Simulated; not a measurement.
# Atoms in CsPbBr₃

CsPbBr₃ in the orthorhombic space group Pnma, with a = 9.692 Å, b = 4.544 Å and c = 16.667 Å. This is the relaxed structure, by PBEsol.

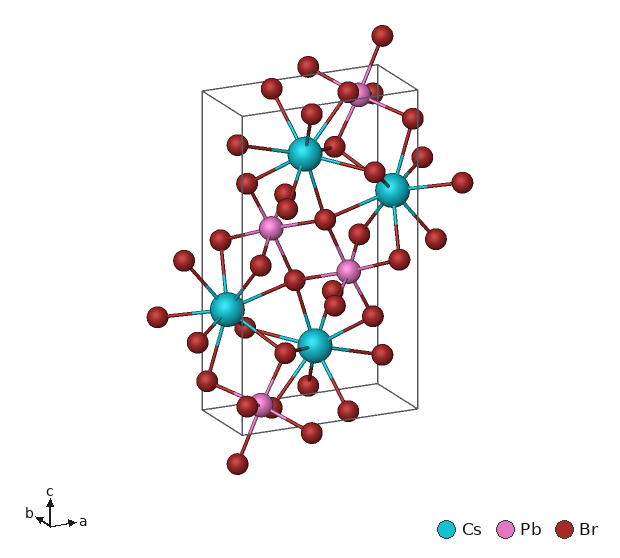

Thin lines mark the conventional cell. Atoms beyond the cell are drawn where they complete the neighbours of those inside.

Each Cs has nine Br neighbours, 3.63–3.86 Å away, at the corners of a distorted tricapped trigonal prism. Each Pb has six Br neighbours, one at 2.86 Å and five at 3.02–3.18 Å, at the corners of a distorted octahedron. The PbBr₆ octahedra share edges with one another. The bonds link all atoms into one three-dimensional net.

With 4 formula units in a cell of 733.9 Å³ the density is 5.25 g/cm³.

Measured cost: 39 s on 4 threads of AMD EPYC 9R45 (Zen 5), shared host (cell relaxation, PBEsol, CsPbBr3, 20 atoms, k-mesh 3×6×2, cutoff 420 eV).
